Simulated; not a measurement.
**ThP (Fm-3m): phonon inputs changed**

Which inputs matter for the phonons of ThP (Fm-3m), and which break the run?

Program: an electronic-structure code. Level of theory: DFT PBEsol, scalar-relativistic, plane waves, PAW. Results are calculated unless marked as measured.

## 1. Set-up

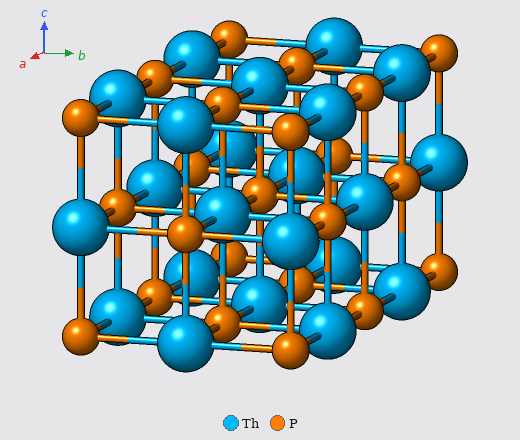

The cell as given, slightly off an axis (thorium blue, phosphorus orange). 2×1×1 cells are drawn. This picture shows the conventional cell, with its axes. Some periodic images of atoms are drawn too.

As a file:

```cif
data_structure
_symmetry_space_group_name_H-M 'P 1'
_symmetry_Int_Tables_number 1
_cell_length_a 4.1182
_cell_length_b 4.1182
_cell_length_c 4.1182
_cell_angle_alpha 60.000
_cell_angle_beta 60.000
_cell_angle_gamma 60.000
_cell_volume 49.39
loop_
_atom_site_label
_atom_site_type_symbol
_atom_site_fract_x
_atom_site_fract_y
_atom_site_fract_z
_atom_site_occupancy
Th1 Th 0.50000 0.50000 0.50000 1
P2 P 0.00000 0.00000 0.00000 1
```

## 2. Linear response at the zone centre

The zone centre comes first: it holds the modes that light can see, as far as symmetry allows. No field response is asked, since the mesh shows no gap.

The input, input.yaml:

```yaml
crystal:
  lattice:
    - [0.0, 2.912, 2.912]
    - [2.912, 0.0, 2.912]
    - [2.912, 2.912, 0.0]
  atoms:
    - { symbol: Th, position: [0.5, 0.5, 0.5] }
    - { symbol: P, position: [0.0, 0.0, 0.0] }
kpoints:
  mp_grid: { grid: [12, 12, 12] }
hamiltonian:
  xc: pbesol
scf:
  occupations: { method: methfessel_paxton, width: 0.2 }
output:
  eigenvalues: true
phonons:
  method: dfpt
```

Command:

```console
> dft run input.yaml --threads 4 --pin off --max-ram 16384MiB --backend cpu --events-out ev --progress --plain --runs-dir out
```

Numbers of over 12 decimals in the logs are rounded to 6 here.

The log of the run:

```text
Engine: dft, x86_64-unknown-linux-gnu
Pseudopotentials: kind: paw
Pseudopotential: Th, paw, valence charge 12, recommended cutoff 420 eV (normal), Th.paw
Pseudopotential: P, paw, valence charge 5, recommended cutoff 420 eV (normal), P.paw
Functional definition: PBEsol
  exchange = pbesol_x
  correlation = pbesol_c
Crystal: 2 atoms, lattice volume = 49.386 Å³
Basis set: ecut = 420 eV, 941 PW (Γ), exchange–correlation on 60×60×60 points (8 copies of the dense FFT grid, shifted against one another)
Bands: 13, of which v1, the nominal top of the filled ones, is band 9 counted from 1 (8 counted from 0)
Symmetry: 48 space group operations
k-points: 163 of 1728 (irreducible under 8 space group operations, time reversal used)
Non-local potential: Th, projectors of the file, l = 0: 3, l = 1: 2, l = 2: 2, l = 3: 3
Non-local potential: P, projectors of the file, l = 0: 2, l = 1: 2, l = 2: 2
PAW form: soft (Blöchl's): semilocal exchange-correlation on the pseudo side does not see the compensation charge
PAW frozen core: Th, regenerated for the run's functional, and the local potential with it (the file was generated under x = pbe(κ = 0.804, μ = 0.219515), c = pbe(β = 0.066725))
PAW frozen core: P, regenerated for the run's functional, and the local potential with it (the file was generated under x = pbe(κ = 0.804, μ = 0.219515), c = pbe(β = 0.066725))
PAW one-centre angular grid: Th, 590 points (default); XC on 64 Gauss nodes
PAW one-centre angular grid: P, 110 points (default); XC on 64 Gauss nodes
Initial density: superposition of atomic densities (neutral atoms: chi_scale 0, normalization atom), corrected by the library's trained network
Initial wavefunctions: pseudopotential atomic-orbital guess
Functional: x = pbesol(κ = 0.804, μ = 0.123457), c = pbesol(β = 0.046)
SCF iter   1: F=—  HF=-13799.299931 eV  |F-HF|=—  |Δ(HF+E_count)|=         —  Δρ=2.83e-3  dr2=5.72e-3  ethr=1.77e-3  ⟨swp⟩=5.0  Hψ=11022  notcnv=0
preconditioner: auto → Kerker (q_TF=auto, 2.284 Å⁻¹)  [metal: Δε(μ)=0.029 eV  Ē_g=11.228 eV  σ=0.200 eV  W_gap=0.12  n_scr=14 (ndim 8)  ℏωp=20.5 eV  f_vac=0.000  D(μ)=0.91/eV (n_scr^D=0)]
SCF iter   2: F=—  HF=-13799.298028 eV  |F-HF|=—  |Δ(HF+E_count)|=   1.90e-3  S|Δr|=    0.00e0  Δρ=1.33e-3  dr2=1.07e-3  ethr=3.37e-5  ⟨swp⟩=2.4  Hψ=4861  notcnv=0
SCF iter   3: F=—  HF=-13799.297836 eV  |F-HF|=—  |Δ(HF+E_count)|=   1.92e-4  S|Δr|=    0.00e0  Δρ=2.93e-4  dr2=4.09e-5  ethr=6.29e-6  ⟨swp⟩=2.0  Hψ=2923  notcnv=0
SCF iter   4: F=—  HF=-13799.297829 eV  |F-HF|=—  |Δ(HF+E_count)|=   7.01e-6  S|Δr|=    0.00e0  Δρ=5.37e-5  dr2=1.66e-6  ethr=2.41e-7  ⟨swp⟩=2.5  Hψ=3266  notcnv=0
SCF iter   5: F=—  HF=-13799.297830 eV  |F-HF|=—  |Δ(HF+E_count)|=   7.27e-7  S|Δr|=    0.00e0  Δρ=1.65e-5  dr2=1.44e-7  ethr=9.77e-9  ⟨swp⟩=2.2  Hψ=2976  notcnv=0
SCF iter   6: F=—  HF=-13799.297830 eV  |F-HF|=—  |Δ(HF+E_count)|=   1.53e-8  S|Δr|=    0.00e0  Δρ=2.44e-6  dr2=2.35e-9  ethr=8.50e-10  ⟨swp⟩=1.9  Hψ=2614  notcnv=0
SCF iter   7: F=—  HF=-13799.297830 eV  |F-HF|=—  |Δ(HF+E_count)|=  7.60e-10  S|Δr|=    0.00e0  Δρ=3.76e-7  dr2=9.18e-11  ethr=1.38e-11  ⟨swp⟩=2.3  Hψ=3590  notcnv=0
SCF iter   8: F=-13799.297830 eV  HF=-13799.297830 eV  |F-HF|=7.28e-12  |Δ(HF+E_count)|=  3.64e-12  S|Δr|=    0.00e0  Δρ=9.15e-8  dr2=2.54e-12  ethr=1.00e-12  ⟨swp⟩=8.8  Hψ=12323  notcnv=0
SCF 1 converged in 8 iterations: F = -13799.297830 eV  dr2 = 2.54e-12
  greatest PAW one-centre occupation: 0.979 electrons in one spin orbital (limit 2), on the Th atom at site 0 (counted from 0), in its partial waves of l = 0
DFPT response loops at Γ: preconditioner auto → Kerker (q_TF=auto, 2.284 Å⁻¹) (partly filled bands, converged f_vac=0.000); β = 1.00, the filter's whole step (`scf.mixing.beta` (0.50) is not read by the response loops under this deck's `scf.mixing.preconditioner`; to damp them name `kerker` or `kerker_dos`, under which they read `scf.mixing.beta`, and type it under 1.00, their step now; both keys bind the ground state too); Broyden in place of MSR1
SCF converged after 8 iterations
Stability not checked: this state was not tested for a lower state beside it, because cold or Methfessel-Paxton smearing, or corrected tetrahedra, fill the levels in a way that the test cannot read (fill_not_monotonic; see scf.lower_state_search)
Free energy (F): -13799.297830 eV
Harris-Foulkes:  -13799.297830 eV  (|F-HF|=7.28e-12)
Internal energy: -13799.300282 eV  (E = F + TS)
E sigma→0 (E₀):  -13799.298443 eV
Entropy (-TS):   0.002452 eV (1.226 meV/atom)
Fermi energy:    13.058485 eV
--- Per-component energies (eV) ---
  E_band       = -0.298850
  E_kinetic    = 296.804236
  E_local      = -392.996411  (includes V_loc(G=0)·N_el)
  E_nonlocal   = 193.862868
  E_hartree    = 98.666673
  E_xc         = -448.415811
  E_vxc        = -240.295503  (∫ρ·V_xc dr)
  E_paw        = -12427.860474  (= ΣΔE_a)
  E_vpaw       = -55.007374  (= ΣTr[D̂ρ^β])
  E_aug_tail   = 0.000002  (compensation charges beyond the density's cutoff)
  E_ewald      = -1119.544790
  E_core_change = 0.183425  (= ΣΔE_core)
  E_smearing   = 0.002452  (= −TS)
  E_closure    = 0.000000  (closes the sum)
  Σ components = -13799.297830   (vs F -13799.297830, Δ=0.00e0)
--- Band table (eV; the first three rows and the last of 163) ---
  k-point 0: bands = [... 5 lower, 11.4287, 11.4287, 11.4287, 13.2101, 13.2101, 13.2101, 14.3158, 14.3521]
  k-point 1: bands = [... 5 lower, 11.0732, 11.2212, 11.2212, 13.1365, 13.3126, 13.3126, 14.5396, 14.5396]
  k-point 2: bands = [... 5 lower, 10.2932, 10.7762, 10.7762, 13.0794, 13.5815, 13.5815, 14.8994, 14.8994]
  k-point 162: bands = [... 5 lower, 9.5020, 10.8460, 10.8460, 13.6504, 13.6504, 15.2175, 15.2175, 15.3349]
--- Phonons (Γ-DFPT): 2 representative perturbations + reference, on 163 of 1728 k-points (Σ response iterations 6) ---
  k mesh reduced under 8 symmetry operations, with k and −k counted as one. Each operation leaves every solved perturbation unchanged. A smaller set is not used because it would not reduce the number of displacements times k-points to solve
  ASR residual: 8.132e-5 → 0.000e0 eV/Å²; symmetrization residual: 1.488e-6 eV/Å²
  ASR residual per site (eV/Å²): 8.13e-5 3.50e-5
  Γ frequencies (cm⁻¹): 0.00 0.00 0.00 282.89 282.89 282.89
  non-analytic LO–TO correction: not included (Born effective charges unavailable; polar crystals: no LO–TO splitting at Γ)
```

It took 3 s on 4 threads of AMD EPYC 9R45, shared host; peak memory 0.77 GiB.

Reading the cycles: dr2 is the Hartree energy of the density residual (eV), the measure of convergence; HF is the Harris–Foulkes estimate of the energy, which meets the free energy F at convergence.

This step gave:

| Quantity | Value |
| --- | --- |
| volume per atom | 24.69 Å³ |
| gap on the k-mesh | 0 eV |
| sum-rule residual before enforcement | 8.13e-5 eV/Å² |
| point group | m-3m |
| highest optical mode at the zone centre (no LO-TO term) | 282.9 cm⁻¹ |
| lowest optical zone-centre mode | 282.9 cm⁻¹ |

Patterns of degenerate modes are one choice out of their space. The modes at Γ (shares of kinetic energy by element, %):

| mode | frequency (cm⁻¹) | symmetry | Th % | P % |
| --- | --- | --- | --- | --- |
| 1 | 0.0 | acoustic | 88 | 12 |
| 2 | 0.0 | acoustic | 88 | 12 |
| 3 | 0.0 | acoustic | 88 | 12 |
| 4 | 282.9 | T1u | 12 | 88 |
| 5 | 282.9 | T1u | 12 | 88 |
| 6 | 282.9 | T1u | 12 | 88 |

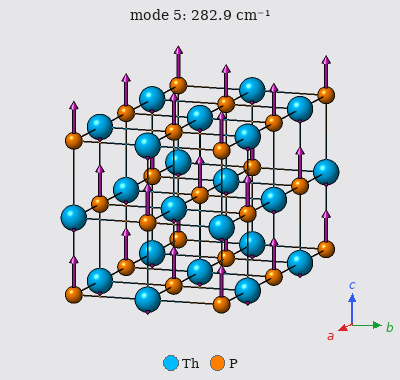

Displacement patterns of mode 5 at Γ; arrows are exaggerated. 2×1×1 conventional cells are drawn. Some periodic images of atoms are drawn too.

Before it was imposed, the acoustic sum rule was missed by 8.1e-5 eV/Å². Small misses are needed for a sound result but don't prove that mesh and cutoff are converged. The lowest optical mode is real, 283 cm⁻¹.

## 3. Response at finite wavevector

Stability and thermal properties need the whole zone. Linear response on a 4×4×4 q mesh gives force constants as far as a supercell of that size would.

input.yaml: that of step 2 with these lines changed.

```diff
@@ -18 +18,8 @@
   method: dfpt
+  qmesh: [4, 4, 4]
+  temperatures: { t_max: 400, t_step: 50 }
+  qpath:
+    path:
+      - [[0.0, 0.0, 0.0], [0.5, 0.0, 0.5], [0.625, 0.25, 0.625]]
+      - [[0.375, 0.375, 0.75], [0.0, 0.0, 0.0], [0.5, 0.5, 0.5], [0.5, 0.25, 0.75], [0.5, 0.0, 0.5]]
+    npoints: 10
```

The log of the run:

```text
[...]
Crystal: 2 atoms, lattice volume = 49.386 Å³
Basis set: ecut = 420 eV, 941 PW (Γ), exchange–correlation on 60×60×60 points (8 copies of the dense FFT grid, shifted against one another)
Bands: 13, of which v1, the nominal top of the filled ones, is band 9 counted from 1 (8 counted from 0)
[... 1 set-up line as in the run before ...]
k-points: 72 of 1728
[...]
SCF iter   1: F=—  HF=-13799.299966 eV  |F-HF|=—  |Δ(HF+E_count)|=         —  Δρ=2.84e-3  dr2=5.73e-3  ethr=1.77e-3  ⟨swp⟩=5.1  Hψ=4873  notcnv=0
[...]
SCF iter   8: F=-13799.297830 eV  HF=-13799.297830 eV  |F-HF|=1.27e-11  |Δ(HF+E_count)|=  3.64e-12  S|Δr|=    0.00e0  Δρ=9.82e-8  dr2=2.87e-12  ethr=1.00e-12  ⟨swp⟩=8.9  Hψ=5455  notcnv=0
SCF 1 converged in 8 iterations: F = -13799.297830 eV  dr2 = 2.87e-12
[...]
phonons: the bands overlap, so this run is a metal and interpolates without the dipole-dipole term. If the crystal is really an insulator or semiconductor, its LO-TO splitting is missing
NSCF: frozen V_eff on 72 k-points
[...]
DFPT response loops at q = (0, 0, 0) (fractional): preconditioner auto → Kerker (q_TF=auto, 2.284 Å⁻¹) (partly filled bands, converged f_vac=0.000); β = 1.00, the filter's whole step (`scf.mixing.beta` (0.50) is not read by the response loops under this deck's `scf.mixing.preconditioner`; to damp them name `kerker` or `kerker_dos`, under which they read `scf.mixing.beta`, and type it under 1.00, their step now; both keys bind the ground state too); Broyden in place of MSR1
[...]
SCF converged after 8 iterations
[...]
Free energy (F): -13799.297830 eV
[...]
Internal energy: -13799.300282 eV  (E = F + TS)
E sigma→0 (E₀):  -13799.298443 eV
Entropy (-TS):   0.002452 eV (1.226 meV/atom)
Fermi energy:    13.058485 eV
[...]
--- Band table (eV; the first three rows and the last of 72) ---
  k-point 0: bands = [... 5 lower, 11.4287, 11.4287, 11.4287, 13.2101, 13.2101, 13.2101, 14.3158, 14.3521]
  k-point 1: bands = [... 5 lower, 11.0732, 11.2212, 11.2212, 13.1365, 13.3126, 13.3126, 14.5396, 14.5396]
  k-point 2: bands = [... 5 lower, 10.2932, 10.7762, 10.7762, 13.0794, 13.5815, 13.5815, 14.8994, 14.8994]
  k-point 71: bands = [... 5 lower, 9.5020, 10.8460, 10.8460, 13.6504, 13.6504, 15.2175, 15.2175, 15.3349]
--- Phonons (Γ-DFPT): 2 representative perturbations + reference (Σ response iterations 6) ---
  ASR residual: 7.911e-5 → 0.000e0 eV/Å²; symmetrization residual: 9.360e-7 eV/Å²
  ASR residual per site (eV/Å²): 7.91e-5 3.78e-5
  Γ frequencies (cm⁻¹): 0.00 0.00 0.00 282.89 282.89 282.89
--- Phonons (arbitrary-q DFPT): 8 irreducible q on the 4×4×4 mesh ---
  q = [0.0000, 0.0000, 0.0000] (star 1, of the zone-centre solve; hermiticity 2.33e-7, symmetrization 1.16e-13): -0.00 -0.00 0.00 282.89 282.89 282.89
  q = [0.0000, 0.0000, 0.2500] (star 8, 2 solved perturbations on 936 of 1728 k-point pairs; hermiticity 4.38e-7, symmetrization 8.09e-14): 69.42 69.42 87.03 278.60 278.60 283.13
[...]
q = [0.0000, 0.2500, 0.2500] (star 6, 4 solved perturbations in 1608 linear systems a pass and spin channel, the states on 510 of 1728 k-point pairs; hermiticity 2.73e-7, symmetrization 4.29e-14): 50.87 50.87 99.25 270.35 270.35 284.69
[...]
sum rule: each row above includes the acoustic sum rule's correction from the zone centre's row sums; it moved no ω² by more than (0.58 cm⁻¹)²
  mesh force constants: q→R imaginary residual 4.59e-18; ASR residual 7.911e-5 → 0.000e0 eV/Å²; symmetrization residual 7.105e-15 eV/Å²
  interpolated dispersion: 62 rows × 6 modes
  density of states and harmonic sums: on the 20×20×20 q-mesh, interpolated from the force constants of a 4×4×4 supercell (no non-analytic term)
  largest difference from the sums on the solved wave vectors: F 3.95e-3 eV, S 1.39e-5 and C_V 4.01e-6 eV/K
  zero-point energy: 0.067196 eV/cell   skipped modes (ω ≤ 0): 3   left out of the sums: 6.25e-5 of the cell's modes: C_V's classical limit lies that fraction below 3 k_B per atom; for a crystal, a wire or a layer, F and S can be off by more, and a phonons.interpolated_qmesh denser along its periods is the remedy for the sampling
```

The job ended after 81 s (4 threads; peak memory 3.2 GiB; 5.1 min of CPU time).

This step gave:

* sum-rule residual before enforcement: 7.91e-5 eV/Å²
* lowest frequency on the path: 0 cm⁻¹
* highest frequency on the path or at a solved wavevector: 294.6 cm⁻¹
* mean frequency: 180.7 cm⁻¹
* Debye temperature (second moment): 379 K
* logarithmic mean frequency: 152.5 cm⁻¹
* lowest mode on the q mesh (acoustic modes at Γ apart): 50.87 cm⁻¹
* zero-point energy per atom: 33.6 meV
* heat capacity at 300 K: 23.10 J/(mol atoms K)
* vibrational entropy at 300 K: 33.70 J/(mol atoms K)
* edges of the widest gap between branches, on path and mesh: 111.7, 262 cm⁻¹

Frequencies (cm⁻¹) solved at each irreducible wavevector; negative means imaginary. Frequencies by wavevector, by row:

| q in reciprocal lattice units | star | mode 1 | mode 2 | mode 3 | mode 4 | mode 5 | mode 6 |
| --- | --- | --- | --- | --- | --- | --- | --- |
| 0 0 0 | 1 | 0 | 0 | 0 | 282.9 | 282.9 | 282.9 |
| 0 0 0.25 | 8 | 69.4 | 69.4 | 87 | 278.6 | 278.6 | 283.1 |
| 0 0 -0.5 | 4 | 95.4 | 95.4 | 111.7 | 268 | 268 | 294.6 |
| 0 0.25 0.25 | 6 | 50.9 | 50.9 | 99.2 | 270.4 | 270.4 | 284.7 |
| 0 0.25 -0.5 | 24 | 88.5 | 91 | 100.8 | 269 | 269.8 | 279.6 |
| 0 0.25 -0.25 | 12 | 69.3 | 94 | 107.3 | 262.5 | 275.2 | 288.1 |
| 0 -0.5 -0.5 | 3 | 78.5 | 78.5 | 95.1 | 267.1 | 267.1 | 268.9 |
| 0.25 -0.5 -0.25 | 6 | 87.7 | 87.7 | 101.3 | 267 | 267 | 281 |

Symmetry leaves 8 wavevectors to solve. The lowest mode among them, the acoustic zeros apart, lies at q = (0, 0.25, 0.25) and is real, 50.9 cm⁻¹.

## 4. Test: a supercell key

The change under test: a supercell key. Against the base run the input also has no q mesh and a cap on SCF iterations.

input.yaml, the sections that differ from step 3:

```yaml
scf:
  occupations: { method: methfessel_paxton, width: 0.2 }
  max_iter: 50
phonons:
  method: dfpt
  supercell: [2, 2, 2]
# crystal, kpoints, hamiltonian, output: as in step 3
```

The log of the run:

```text
Error: invalid value for `phonons.supercell`: set with method: dfpt — a finite-displacement knob: the key is read under method: fd alone, which displaces atoms in that supercell; dfpt displaces nothing. How far the force constants reach is set under fd by supercell's repeats or qmesh's divisions, and under dfpt by the divisions of qmesh, the mesh of wave vectors that it solves, the costly one; without qmesh dfpt forms no density of states and no thermodynamic sums. Remove supercell
```

The job ended after 0.02 s (4 threads; peak memory 0.043 GiB).

The input was rejected at the start.

The program's message: “Error: invalid value for `phonons.supercell`: set with method: dfpt — a finite-displacement knob: the key is read under method: fd alone, which displaces atoms in that supercell; dfpt displaces nothin …”

The fault put into the input: a supercell asked of linear response.

## 5. Test: listed wavevectors

The change under test: listed wavevectors. Wavevectors can be solved one by one, with no interpolation.

input.yaml: that of step 4 with these lines changed.

```diff
@@ -14,3 +14,2 @@
   occupations: { method: methfessel_paxton, width: 0.2 }
-  max_iter: 50
 output:
@@ -19,2 +18,2 @@
   method: dfpt
-  supercell: [2, 2, 2]
+  qpoints: [[0.5, 0, 0], [0.5, 0.5, 0], [0.25, 0, 0]]
```

The log of the run:

```text
[...]
Crystal: 2 atoms, lattice volume = 49.386 Å³
Basis set: ecut = 420 eV, 941 PW (Γ), exchange–correlation on 60×60×60 points (8 copies of the dense FFT grid, shifted against one another)
Bands: 13, of which v1, the nominal top of the filled ones, is band 9 counted from 1 (8 counted from 0)
[... 1 set-up line as in the run before ...]
k-points: 72 of 1728
[...]
SCF iter   1: F=—  HF=-13799.299966 eV  |F-HF|=—  |Δ(HF+E_count)|=         —  Δρ=2.84e-3  dr2=5.73e-3  ethr=1.77e-3  ⟨swp⟩=5.1  Hψ=4873  notcnv=0
[...]
SCF iter   8: F=-13799.297830 eV  HF=-13799.297830 eV  |F-HF|=1.27e-11  |Δ(HF+E_count)|=  3.64e-12  S|Δr|=    0.00e0  Δρ=9.82e-8  dr2=2.87e-12  ethr=1.00e-12  ⟨swp⟩=8.9  Hψ=5455  notcnv=0
SCF 1 converged in 8 iterations: F = -13799.297830 eV  dr2 = 2.87e-12
[...]
SCF converged after 8 iterations
[...]
Free energy (F): -13799.297830 eV
[...]
Internal energy: -13799.300282 eV  (E = F + TS)
E sigma→0 (E₀):  -13799.298443 eV
Entropy (-TS):   0.002452 eV (1.226 meV/atom)
Fermi energy:    13.058485 eV
[...]
--- Band table (eV; the first three rows and the last of 72) ---
  k-point 0: bands = [... 5 lower, 11.4287, 11.4287, 11.4287, 13.2101, 13.2101, 13.2101, 14.3158, 14.3521]
  k-point 1: bands = [... 5 lower, 11.0732, 11.2212, 11.2212, 13.1365, 13.3126, 13.3126, 14.5396, 14.5396]
  k-point 2: bands = [... 5 lower, 10.2932, 10.7762, 10.7762, 13.0794, 13.5815, 13.5815, 14.8994, 14.8994]
  k-point 71: bands = [... 5 lower, 9.5020, 10.8460, 10.8460, 13.6504, 13.6504, 15.2175, 15.2175, 15.3349]
[...]
ASR residual: 7.911e-5 → 0.000e0 eV/Å²; symmetrization residual: 9.360e-7 eV/Å²
  ASR residual per site (eV/Å²): 7.91e-5 3.78e-5
  Γ frequencies (cm⁻¹): 0.00 0.00 0.00 282.89 282.89 282.89
[...]
--- Phonons (arbitrary-q DFPT): 3 explicit q-points ---
  q = [0.5, 0, 0] (2 solved perturbations on 476 of 1728 k-point pairs; hermiticity 1.58e-14, symmetrization 2.66e-14): 95.37 95.37 111.65 267.97 267.97 294.60
  q = [0.5, 0.5, 0] (4 solved perturbations in 886 linear systems a pass and spin channel, the states on 280 of 1728 k-point pairs; hermiticity 1.74e-7, symmetrization 3.01e-14): 78.52 78.52 95.06 267.08 267.08 268.94
[...]
```

It took 23 s on 4 threads; peak memory 1.9 GiB.

Frequencies (cm⁻¹) solved at each listed wavevector; negative means imaginary. Points related by symmetry give equal rows. Frequencies by wavevector, by row:

| q in reciprocal lattice units | mode 1 | mode 2 | mode 3 | mode 4 | mode 5 | mode 6 |
| --- | --- | --- | --- | --- | --- | --- |
| 0.5 0 0 | 95.4 | 95.4 | 111.7 | 268 | 268 | 294.6 |
| 0.5 0.5 0 | 78.5 | 78.5 | 95.1 | 267.1 | 267.1 | 268.9 |
| 0.25 0 0 | 69.4 | 69.4 | 87 | 278.6 | 278.6 | 283.1 |

Patterns of degenerate modes are one choice out of their space. Modes at Γ, with each element's share of the kinetic energy:

(Unchanged from step 2.)

Solved one by one, the lowest modes are 95.4 cm⁻¹ at q = (0.5, 0, 0), 78.5 cm⁻¹ at q = (0.5, 0.5, 0) and 69.4 cm⁻¹ at q = (0.25, 0, 0).

## 6. Results

```json
{
  "highest optical mode at the zone centre (no LO-TO term), base": "283 cm⁻¹",
  "lowest optical zone-centre mode, base": "283 cm⁻¹",
  "highest optical mode at the zone centre (no LO-TO term), listed wavevectors": "283 cm⁻¹",
  "lowest optical zone-centre mode, listed wavevectors": "283 cm⁻¹"
}
```

**Reading.** With a supercell key the run was refused at the start: a supercell asked of linear response. Solved one by one, the lowest modes are 95.4 cm⁻¹ at q = (0.5, 0, 0), 78.5 cm⁻¹ at q = (0.5, 0.5, 0) and 69.4 cm⁻¹ at q = (0.25, 0, 0). The volume was held at that of the database entry and not relaxed, so the modes belong to a cell under -1.42 GPa at this level. With no gap, or one that is small against the smearing, the frequencies hang on the k mesh and the smearing, most of all near Kohn anomalies. The phonon runs are without spin polarisation, although the cell has an odd electron count. Spin-orbit coupling is left out, which can matter for the heavy elements here. These are harmonic frequencies at zero temperature: anharmonic shifts, linewidths and thermal expansion are left out.

[Logs are printed without paths, hosts, clocks, repeated set-up lines and the standing remarks that a program may print on its own settings, such as how far it seeks lower states.]

[Hosts, paths, dates, database ids (printed as entryN), source tags and the programs' standing remarks are cut or masked in the printed files.]
